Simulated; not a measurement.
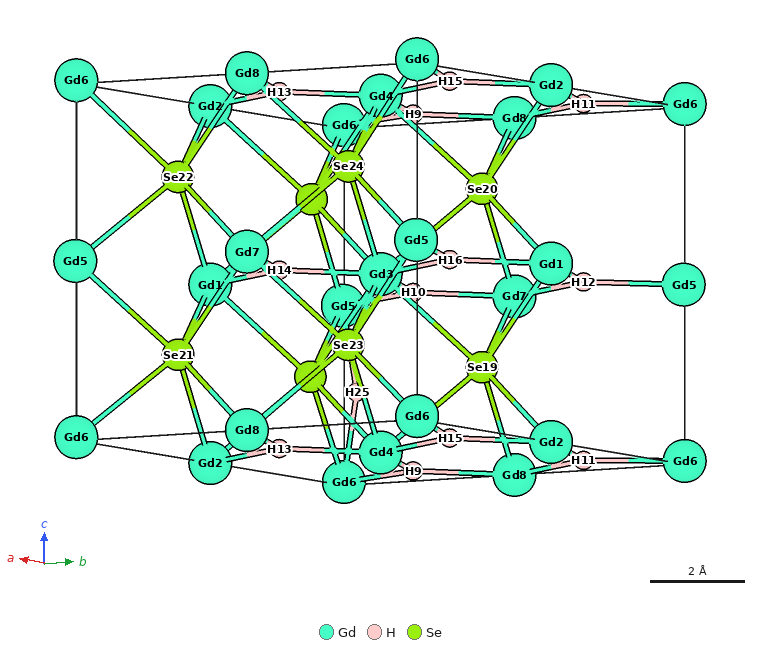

*The starting structure (ball-and-stick view of the cell of the calculation, seen at an oblique angle; atoms are numbered from 1 in the order of the input). An atom can appear more than once, as a periodic image.*

**Gd8H9Se8: geometry relaxation (part 1 of 3)**

System: Gd8H9Se8 (defect cell, 25 atoms in the cell).
Method: DFT PBEsol+U, scalar-relativistic, plane waves, PAW, Ueff = 7 eV on Gd f, spin-polarised.

The structure derives from a Materials Project entry. It belongs to a series of runs on one base structure; here: H_i, charge +0, atoms relaxed at the host's cell. Figures and captions count atoms from 1; the log counts them from 0 in places.

### The input
```yaml
crystal:
  lattice:
    - [7.685456128, 0.0, 0.0]
    - [-3.842728064, 6.6558002466, 0.0]
    - [0.0, 0.0, 7.7823225581]
  atoms:
    - { symbol: Gd, position: [0.5, 0.0, 0.5], spin: 7.52 }
    - { symbol: Gd, position: [0.5, 0.0, 0.0], spin: 7.52 }
    - { symbol: Gd, position: [0.5, 0.5, 0.5], spin: 7.52 }
    - { symbol: Gd, position: [0.5, 0.5, 0.0], spin: 7.52 }
    - { symbol: Gd, position: [-0.0064048881, -0.0085215643, 0.5048516699], spin: 7.52 }
    - { symbol: Gd, position: [0.0059492201, 0.0041007311, 0.0086851214], spin: 7.52 }
    - { symbol: Gd, position: [0.0, 0.5, 0.5], spin: 7.52 }
    - { symbol: Gd, position: [0.0, 0.5, 0.0], spin: 7.52 }
    - { symbol: H, position: [0.1666666667, 0.3333333333, 0.0] }
    - { symbol: H, position: [0.1666666667, 0.3333333333, 0.5] }
    - { symbol: H, position: [0.1666666667, 0.8333333333, 0.0] }
    - { symbol: H, position: [0.1666666667, 0.8333333333, 0.5] }
    - { symbol: H, position: [0.6666666667, 0.3333333333, 0.0] }
    - { symbol: H, position: [0.6666666667, 0.3333333333, 0.5] }
    - { symbol: H, position: [0.6666666667, 0.8333333333, 0.0] }
    - { symbol: H, position: [0.6666666667, 0.8333333333, 0.5] }
    - { symbol: Se, position: [0.3547929289, 0.1797388659, 0.2493572553] }
    - { symbol: Se, position: [0.3333333333, 0.1666666667, 0.75] }
    - { symbol: Se, position: [0.3333333333, 0.6666666667, 0.25] }
    - { symbol: Se, position: [0.3333333333, 0.6666666667, 0.75] }
    - { symbol: Se, position: [0.8374878446, 0.1706751386, 0.2509638279] }
    - { symbol: Se, position: [0.8333333333, 0.1666666667, 0.75] }
    - { symbol: Se, position: [0.8333333333, 0.6666666667, 0.25] }
    - { symbol: Se, position: [0.8333333333, 0.6666666667, 0.75] }
    - { symbol: H, position: [0.0405362414, 0.0691111368, 0.2524123581] }
  host:
    lattice:
      - [3.842728064, 0.0, 0.0]
      - [-1.921364032, 3.3279001233, 0.0]
      - [0.0, 0.0, 3.8911612791]
    atoms:
      - { symbol: Gd, position: [0.0, 0.0, 0.0] }
      - { symbol: H, position: [0.3333333333, 0.6666666667, 0.0] }
      - { symbol: Se, position: [0.6666666667, 0.3333333333, 0.5] }
basis:
  ecutwfc: 420
  xc_grid: 2
kpoints:
  mp_grid: { grid: [2, 2, 2], shift: [0.0, 0.0, 0.0] }
hamiltonian:
  xc: pbesol
  hubbard: { sites: [{ species: Gd, l: f, u_eff: 7.0 }] }
scf:
  occupations: { method: gaussian, width: 0.02 }
  lower_state_search: "off"
output:
  forces: true
  stress: false
  eigenvalues: true
  populations: true
  charged_corrections: { defect_position: [0.03125, 0.0625, 0.25] }
magnetization:
  spin_polarized: true
relax:
  adjacent_minimum: "off"
  f_tol: 0.03
  max_steps: 40
```

Command:
```bash
dft run input.yaml --threads 8 --pin off --max-ram 14336MiB --backend cpu --events-out ev --progress --plain --runs-dir out
```

### Log
```
Gd: projections on atomic orbitals take those of the free atom [Kr 4d10] 4f7 5s2 5p6 5d1 6s2, of charge +0.00 (hamiltonian.pseudopotentials.projection_atoms); the dataset's partial waves leave at most 2.5e-4 of an orbital's norm unspanned inside its sphere
H: projections on atomic orbitals take those of the free atom 1s1, of charge +0.00 (hamiltonian.pseudopotentials.projection_atoms); the dataset's partial waves leave at most 1.2e-11 of an orbital's norm unspanned inside its sphere
Se: projections on atomic orbitals take those of the free atom [Ar] 3d10 4s2 4p4, of charge +0.00 (hamiltonian.pseudopotentials.projection_atoms); the dataset's partial waves leave at most 2.3e-6 of an orbital's norm unspanned inside its sphere
Engine: dft, aarch64-unknown-linux-gnu
Pseudopotentials: kind: paw
Pseudopotential: Gd, paw, valence charge 18, recommended cutoff 420 eV (normal), Gd.paw
Pseudopotential: H, paw, valence charge 1, recommended cutoff 420 eV (normal), H.paw
Pseudopotential: Se, paw, valence charge 16, recommended cutoff 420 eV (normal), Se.paw
Functional definition: PBEsol
  exchange = pbesol_x
  correlation = pbesol_c
Crystal: 25 atoms, lattice volume = 398.088 Å³
Basis set: ecut = 420 eV, 7761 PW (Γ), exchange–correlation on 108×108×108 points (8 copies of the dense FFT grid, shifted against one another)
Bands: 205, of which v1, the nominal top of the filled ones, is band 141 counted from 1 (140 counted from 0)
Symmetry: 1 space group operations
Space group: P1 (ITA 1), of the structure as read, at distance tolerance 7.4e-5 Å
Magnetic group: BNS 1.1 (UNI 1), of the structure as read, at distance tolerance 7.4e-5 Å
k-points: 8
Non-local potential: Gd, projectors of the file, l = 0: 3, l = 1: 2, l = 2: 2, l = 3: 3
Non-local potential: H, projectors of the file, l = 0: 2, l = 1: 1
Non-local potential: Se, projectors of the file, l = 0: 2, l = 1: 2, l = 2: 3, l = 3: 1
PAW form: soft (Blöchl's): semilocal exchange-correlation on the pseudo side does not see the compensation charge
PAW frozen core: Gd, regenerated for the run's functional, and the local potential with it (the file was generated under x = pbe(κ = 0.804, μ = 0.2195149727645171), c = pbe(β = 0.06672455060314922))
PAW frozen core: Se, regenerated for the run's functional, and the local potential with it (the file was generated under x = pbe(κ = 0.804, μ = 0.2195149727645171), c = pbe(β = 0.06672455060314922))
PAW one-centre angular grid: Gd, 590 points (default); XC on 64 Gauss nodes
PAW one-centre angular grid: H, 110 points (default); XC on 64 Gauss nodes
PAW one-centre angular grid: Se, 590 points (default); XC on 64 Gauss nodes
Initial density: superposition of atomic densities (chi_scale 0.1, normalization cell, long waves kept (reshape's long-wave potential 0.00 eV rms))
Starting moments: Σ|m| = 60.16 μB on 8 of 25 sites
Initial wavefunctions: pseudopotential atomic-orbital guess
Functional: x = pbesol(κ = 0.804, μ = 0.12345679012345678), c = pbesol(β = 0.046)
SCF iter   1: F=—  HF=-117381.782212 eV  |F-HF|=—  |Δ(HF+E_count)|=         —  Δρ=2.19e-1 (↑1.99e-1 ↓2.19e-1)  dr2=5.13e1  dr2_m=1.53e2  M=56.500 μB ∫|m|=60.462 μB  β_m=1.00  ethr=3.10e-3  ⟨swp⟩=5.9  Hψ=10999  notcnv=0  defer=13
preconditioner: auto → Kerker (q_TF=auto, 2.574 Å⁻¹)  [metal: Δε(μ)=0.018 eV  Ē_g=13.367 eV  σ=0.020 eV  W_gap=0.46  n_scr=108 (ndim 8)  ℏωp=25.3 eV  f_vac=0.000  D(μ)=7.81/eV (n_scr^D=52)]
spin=Collinear: Kerker preconditioning applied to the charge; magnetization (m = ρ↑ − ρ↓) channel mixes plain (no charge-response kernel on spin).
SCF iter   2: F=—  HF=-117350.755175 eV  |F-HF|=—  |Δ(HF+E_count)|=    3.10e1  Δρ=3.80e-2 (↑3.09e-2 ↓3.80e-2)  dr2=2.70e1  dr2_m=8.64e-1  M=56.000 μB ∫|m|=58.870 μB  β_m=1.00  ethr=3.10e-3  ⟨swp⟩=2.6  Hψ=6380  notcnv=0  defer=494
preconditioner: auto → Resta (q_TF=auto, 2.574 Å⁻¹)  ε∞=4.5  [insulator: Δε(μ)=0.117 eV  Ē_g=13.523 eV  σ=0.020 eV  W_gap=1.00  n_scr=108 (ndim 8)  ℏωp=25.3 eV  f_vac=0.000  D(μ)=0.00/eV (n_scr^D=0)  ε∞_Penn≈4.5]
spin=Collinear: Resta preconditioning applied to the charge; magnetization (m = ρ↑ − ρ↓) channel mixes plain (no charge-response kernel on spin).
SCF iter   3: F=—  HF=-117366.006183 eV  |F-HF|=—  |Δ(HF+E_count)|=    1.53e1  Δρ=9.11e-3 (↑9.11e-3 ↓8.39e-3)  dr2=9.16e-1  dr2_m=1.42e-2  M=56.000 μB ∫|m|=57.771 μB  β_m=1.00  ethr=3.10e-3  ⟨swp⟩=3.6  Hψ=7164  notcnv=0  defer=491
SCF iter   4: F=—  HF=-117378.747923 eV  |F-HF|=—  |Δ(HF+E_count)|=    1.27e1  Δρ=5.73e-3 (↑5.73e-3 ↓5.57e-3)  dr2=2.80e-1  dr2_m=4.17e-3  M=56.000 μB ∫|m|=57.524 μB  β_m=0.30  ethr=3.26e-4  ⟨swp⟩=3.4  Hψ=7098  notcnv=0  defer=480
SCF iter   5: F=—  HF=-117384.862729 eV  |F-HF|=—  |Δ(HF+E_count)|=    6.11e0  Δρ=2.94e-3 (↑2.94e-3 ↓2.66e-3)  dr2=3.73e-2  dr2_m=1.32e-2  M=56.000 μB ∫|m|=57.494 μB  β_m=0.30  ethr=9.96e-5  ⟨swp⟩=4.8  Hψ=7053  notcnv=0  defer=480
SCF iter   6: F=—  HF=-117387.721576 eV  |F-HF|=—  |Δ(HF+E_count)|=    2.86e0  Δρ=2.19e-3 (↑1.75e-3 ↓2.19e-3)  dr2=6.33e-3  dr2_m=1.19e-2  M=56.000 μB ∫|m|=57.471 μB  β_m=0.30  ethr=1.33e-5  ⟨swp⟩=3.9  Hψ=6588  notcnv=0  defer=478
SCF iter   7: F=—  HF=-117389.165356 eV  |F-HF|=—  |Δ(HF+E_count)|=    1.44e0  Δρ=1.99e-3 (↑1.49e-3 ↓1.99e-3)  dr2=3.14e-3  dr2_m=1.02e-2  M=56.000 μB ∫|m|=57.453 μB  β_m=0.30  ethr=2.25e-6  ⟨swp⟩=2.9  Hψ=6735  notcnv=0  defer=481
SCF iter   8: F=—  HF=-117389.881291 eV  |F-HF|=—  |Δ(HF+E_count)|=   7.16e-1  Δρ=1.84e-3 (↑1.84e-3 ↓1.42e-3)  dr2=7.63e-4  dr2_m=9.64e-3  M=56.000 μB ∫|m|=57.439 μB  β_m=0.30  ethr=1.12e-6  ⟨swp⟩=4.2  Hψ=6837  notcnv=0  defer=484
SCF iter   9: F=—  HF=-117390.236419 eV  |F-HF|=—  |Δ(HF+E_count)|=   3.55e-1  Δρ=1.35e-3 (↑1.35e-3 ↓1.28e-3)  dr2=7.26e-5  dr2_m=6.28e-3  M=56.000 μB ∫|m|=57.433 μB  β_m=0.30  ethr=2.71e-7  ⟨swp⟩=2.9  Hψ=5645  notcnv=0  defer=480
SCF iter  10: F=—  HF=-117390.415391 eV  |F-HF|=—  |Δ(HF+E_count)|=   1.79e-1  Δρ=1.10e-3 (↑1.10e-3 ↓1.06e-3)  dr2=2.52e-5  dr2_m=4.26e-3  M=56.000 μB ∫|m|=57.429 μB  β_m=0.30  ethr=8.01e-9  ⟨swp⟩=13.8  Hψ=21268  notcnv=0
SCF iter  11: F=—  HF=-117390.504856 eV  |F-HF|=—  |Δ(HF+E_count)|=   8.95e-2  Δρ=8.93e-4 (↑8.93e-4 ↓8.61e-4)  dr2=6.37e-6  dr2_m=2.80e-3  M=56.000 μB ∫|m|=57.426 μB  β_m=0.30  ethr=8.01e-9  ⟨swp⟩=8.5  Hψ=16571  notcnv=0
SCF iter  12: F=—  HF=-117390.549670 eV  |F-HF|=—  |Δ(HF+E_count)|=   4.48e-2  Δρ=7.06e-4 (↑7.06e-4 ↓6.91e-4)  dr2=1.59e-6  dr2_m=1.78e-3  M=56.000 μB ∫|m|=57.425 μB  β_m=0.30  ethr=2.27e-9  ⟨swp⟩=7.9  Hψ=14021  notcnv=0
Mixer restart at iter 12: flushing history
spin-set hold released at iteration 12 (site moments contracting): the magnetisation degrees of freedom join the quasi-Newton model from the next iteration; the mixer history was flushed
SCF iter  13: F=—  HF=-117390.572070 eV  |F-HF|=—  |Δ(HF+E_count)|=   2.24e-2  Δρ=5.52e-4 (↑5.47e-4 ↓5.52e-4)  dr2=3.42e-7  dr2_m=1.10e-3  M=56.000 μB ∫|m|=57.424 μB  β_m=0.65  ethr=5.65e-10  ⟨swp⟩=7.3  Hψ=14192  notcnv=0
SCF iter  14: F=—  HF=-117390.594753 eV  |F-HF|=—  |Δ(HF+E_count)|=   2.27e-2  Δρ=1.48e-4 (↑1.48e-4 ↓6.53e-5)  dr2=2.67e-5  dr2_m=4.05e-5  M=56.000 μB ∫|m|=57.423 μB  β_m=0.70  ethr=1.22e-10  ⟨swp⟩=9.3  Hψ=15677  notcnv=0
SCF iter  15: F=—  HF=-117390.594751 eV  |F-HF|=—  |Δ(HF+E_count)|=   2.36e-6  Δρ=3.79e-5 (↑2.24e-5 ↓3.79e-5)  dr2=1.19e-6  dr2_m=3.22e-6  M=56.000 μB ∫|m|=57.424 μB  β_m=0.71  ethr=1.22e-10  ⟨swp⟩=4.3  Hψ=14209  notcnv=0
SCF iter  16: F=-117390.594750 eV  HF=-117390.594751 eV  |F-HF|=5.21e-7  |Δ(HF+E_count)|=   3.70e-7  Δρ=1.92e-5 (↑1.92e-5 ↓8.55e-6)  dr2=5.53e-7  dr2_m=6.56e-7  M=56.000 μB ∫|m|=57.424 μB  ethr=1.22e-10  ⟨swp⟩=5.1  Hψ=11535  notcnv=0
SCF 1 converged in 16 iterations: F = -117390.594750 eV  dr2 = 5.53e-7
  greatest PAW one-centre occupation: 1.000 electrons in one spin orbital (limit 2), on the Se atom at site 20 (counted from 0), in its partial waves of l = 2
relax step   1: F+E_penalty+E_count = -117390.59475006 eV  Δ(F+E_penalty+E_count) = +0.000e0 eV  max|allowed force component| = 1.341e0 eV/Å  Δτ_max = 0.0000 Å  (16 SCF iters, dr2 threshold 2.25e-5 eV, accepted)
Initial density: handed on by an earlier stage of this run
Starting moments: Σ|m| = 60.16 μB on 8 of 25 sites; this step starts from the density that it was given
Initial wavefunctions: those handed on with the density
iter 1 solved again at ethr=2.29e-4 eV; its pass at ethr=3.10e-3 eV (dr2=6.42e-1 eV) is discarded
SCF iter   1: F=—  HF=-117388.676960 eV  |F-HF|=—  |Δ(HF+E_count)|=         —  Δρ=4.56e-2 (↑3.81e-2 ↓4.56e-2)  dr2=6.40e-1  dr2_m=6.29e0  M=56.000 μB ∫|m|=57.458 μB  β_m=0.30  ethr=2.29e-4  ⟨swp⟩=1.2  Hψ=12770  notcnv=0  defer=473
preconditioner: auto → Resta (q_TF=auto, 2.574 Å⁻¹)  ε∞=4.1  [insulator: Δε(μ)=0.590 eV  Ē_g=14.283 eV  σ=0.020 eV  W_gap=1.00  n_scr=108 (ndim 8)  ℏωp=25.3 eV  f_vac=0.001  D(μ)=0.00/eV (n_scr^D=0)  ε∞_Penn≈4.1]
spin=Collinear: Resta preconditioning applied to the charge; magnetization (m = ρ↑ − ρ↓) channel mixes plain (no charge-response kernel on spin).
SCF iter   2: F=—  HF=-117389.634843 eV  |F-HF|=—  |Δ(HF+E_count)|=   9.58e-1  Δρ=3.29e-2 (↑2.76e-2 ↓3.29e-2)  dr2=2.62e-1  dr2_m=3.29e0  M=56.000 μB ∫|m|=57.450 μB  β_m=0.65  ethr=2.28e-4  ⟨swp⟩=3.8  Hψ=5183  notcnv=0  defer=473
SCF iter   3: F=—  HF=-117390.735110 eV  |F-HF|=—  |Δ(HF+E_count)|=    1.10e0  Δρ=9.96e-4 (↑9.96e-4 ↓7.08e-4)  dr2=3.76e-3  dr2_m=1.78e-3  M=56.000 μB ∫|m|=57.435 μB  β_m=0.71  ethr=9.34e-5  ⟨swp⟩=4.0  Hψ=7269  notcnv=0  defer=474
SCF iter   4: F=—  HF=-117390.734535 eV  |F-HF|=—  |Δ(HF+E_count)|=   5.74e-4  Δρ=3.61e-4 (↑3.61e-4 ↓2.42e-4)  dr2=1.01e-3  dr2_m=1.19e-4  M=56.000 μB ∫|m|=57.435 μB  β_m=0.67  ethr=1.34e-6  ⟨swp⟩=3.5  Hψ=7060  notcnv=0  defer=482
SCF iter   5: F=—  HF=-117390.733884 eV  |F-HF|=—  |Δ(HF+E_count)|=   6.51e-4  Δρ=8.61e-5 (↑8.38e-5 ↓8.61e-5)  dr2=5.74e-5  dr2_m=1.03e-5  M=56.000 μB ∫|m|=57.434 μB  β_m=0.70  ethr=3.59e-7  ⟨swp⟩=4.4  Hψ=6162  notcnv=0  defer=485
SCF iter   6: F=-117390.733870 eV  HF=-117390.733872 eV  |F-HF|=1.97e-6  |Δ(HF+E_count)|=   1.19e-5  Δρ=2.52e-5 (↑2.05e-5 ↓2.52e-5)  dr2=8.21e-6  dr2_m=4.36e-7  M=56.000 μB ∫|m|=57.434 μB  ethr=2.04e-8  ⟨swp⟩=12.0  Hψ=16519  notcnv=0
SCF 2 converged in 6 iterations: F = -117390.733870 eV  dr2 = 8.21e-6
[... from here on the iterations of each SCF are left out, up to the last one ...]
relax step   2: F+E_penalty+E_count = -117390.73387016 eV  Δ(F+E_penalty+E_count) = -1.391e-1 eV  max|allowed force component| = 1.027e0 eV/Å  Δτ_max = 0.1948 Å  (6 SCF iters, dr2 threshold 1.00e-4 eV, accepted)
preconditioner: auto → Resta (q_TF=auto, 2.574 Å⁻¹)  ε∞=4.1  [insulator: Δε(μ)=0.840 eV  Ē_g=14.289 eV  σ=0.020 eV  W_gap=1.00  n_scr=108 (ndim 8)  ℏωp=25.3 eV  f_vac=0.001  D(μ)=0.00/eV (n_scr^D=0)  ε∞_Penn≈4.1]
spin=Collinear: Resta preconditioning applied to the charge; magnetization (m = ρ↑ − ρ↓) channel mixes plain (no charge-response kernel on spin).
SCF 3 converged in 6 iterations: F = -117390.924928 eV  dr2 = 2.04e-6
relax step   3: F+E_penalty+E_count = -117390.92492807 eV  Δ(F+E_penalty+E_count) = -1.911e-1 eV  max|allowed force component| = 3.272e-1 eV/Å  Δτ_max = 0.1948 Å  (6 SCF iters, dr2 threshold 6.59e-5 eV, accepted)
preconditioner: auto → Resta (q_TF=auto, 2.574 Å⁻¹)  ε∞=4.1  [insulator: Δε(μ)=0.756 eV  Ē_g=14.290 eV  σ=0.020 eV  W_gap=1.00  n_scr=108 (ndim 8)  ℏωp=25.3 eV  f_vac=0.000  D(μ)=0.00/eV (n_scr^D=0)  ε∞_Penn≈4.1]
spin=Collinear: Resta preconditioning applied to the charge; magnetization (m = ρ↑ − ρ↓) channel mixes plain (no charge-response kernel on spin).
SCF 4 converged in 5 iterations: F = -117390.967456 eV  dr2 = 7.73e-6
relax step   4: F+E_penalty+E_count = -117390.96745645 eV  Δ(F+E_penalty+E_count) = -4.253e-2 eV  max|allowed force component| = 9.438e-2 eV/Å  Δτ_max = 0.1647 Å  (5 SCF iters, dr2 threshold 1.09e-5 eV, accepted)
SCF iter   1: F=—  HF=-117390.966074 eV  |F-HF|=—  |Δ(HF+E_count)|=         —  Δρ=2.85e-3 (↑2.37e-3 ↓2.85e-3)  dr2=5.11e-3  dr2_m=2.36e-2  M=56.000 μB ∫|m|=57.437 μB  β_m=0.30  ethr=1.95e-5  ⟨swp⟩=3.0  Hψ=6058  notcnv=0  defer=473
preconditioner: auto → Resta (q_TF=auto, 2.574 Å⁻¹)  ε∞=4.1  [insulator: Δε(μ)=0.729 eV  Ē_g=14.288 eV  σ=0.020 eV  W_gap=1.00  n_scr=108 (ndim 8)  ℏωp=25.3 eV  f_vac=0.000  D(μ)=0.00/eV (n_scr^D=0)  ε∞_Penn≈4.1]
spin=Collinear: Resta preconditioning applied to the charge; magnetization (m = ρ↑ − ρ↓) channel mixes plain (no charge-response kernel on spin).
SCF iter   2: F=—  HF=-117390.968785 eV  |F-HF|=—  |Δ(HF+E_count)|=   2.71e-3  Δρ=2.05e-3 (↑1.72e-3 ↓2.05e-3)  dr2=2.45e-3  dr2_m=1.23e-2  M=56.000 μB ∫|m|=57.437 μB  β_m=0.65  ethr=1.82e-6  ⟨swp⟩=2.0  Hψ=4561  notcnv=0  defer=473
SCF iter   3: F=—  HF=-117390.972165 eV  |F-HF|=—  |Δ(HF+E_count)|=   3.38e-3  Δρ=6.90e-5 (↑6.90e-5 ↓5.89e-5)  dr2=3.50e-5  dr2_m=6.46e-6  M=56.000 μB ∫|m|=57.437 μB  β_m=0.76  ethr=8.72e-7  ⟨swp⟩=2.0  Hψ=5208  notcnv=0  defer=473
SCF iter   4: F=—  HF=-117390.972217 eV  |F-HF|=—  |Δ(HF+E_count)|=   5.22e-5  Δρ=2.47e-5 (↑2.47e-5 ↓1.73e-5)  dr2=6.77e-6  dr2_m=3.49e-7  M=56.000 μB ∫|m|=57.437 μB  β_m=0.70  ethr=1.24e-8  ⟨swp⟩=2.4  Hψ=5546  notcnv=0  defer=473
SCF iter   5: F=—  HF=-117390.972213 eV  |F-HF|=—  |Δ(HF+E_count)|=   3.63e-6  Δρ=6.99e-6 (↑6.99e-6 ↓6.77e-6)  dr2=5.79e-7  dr2_m=3.45e-8  M=56.000 μB ∫|m|=57.437 μB  β_m=0.70  ethr=2.41e-9  ⟨swp⟩=2.1  Hψ=5195  notcnv=0  defer=473
SCF iter   6: F=-117390.972213 eV  HF=-117390.972213 eV  |F-HF|=2.58e-9  |Δ(HF+E_count)|=   1.28e-7  Δρ=2.39e-6 (↑2.15e-6 ↓2.39e-6)  dr2=7.76e-8  dr2_m=2.97e-9  M=56.000 μB ∫|m|=57.437 μB  ethr=3.56e-11  ⟨swp⟩=11.6  Hψ=15426  notcnv=0
SCF 5 converged in 6 iterations: F = -117390.972213 eV  dr2 = 7.76e-8
relax step   5: F+E_penalty+E_count = -117390.97221312 eV  Δ(F+E_penalty+E_count) = -4.757e-3 eV  max|allowed force component| = 1.023e-2 eV/Å  Δτ_max = 0.0492 Å  (6 SCF iters, accepted)
```

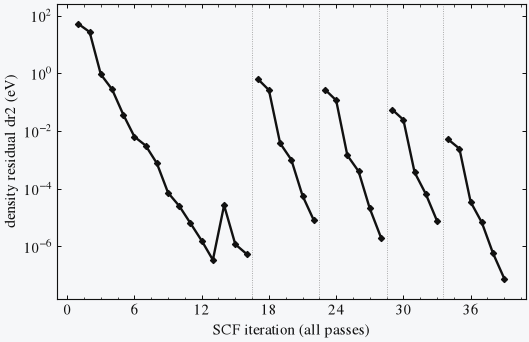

*Convergence of the self-consistent field: density residual dr2 against the SCF iteration. The dotted lines part the SCF passes of the relaxation: geometry steps, rejected trials and re-solves on a re-selected basis.*

The 5 passes take 5 to 16 iterations each, 39 in all.

Cost: the PBEsol+U relaxation behind this (25 atoms in its input) needed 1.8 min of wall time on 8 threads of Arm Neoverse V1, with a peak memory of 3.4 GiB. The machine was shared with other jobs. The program was a development build.
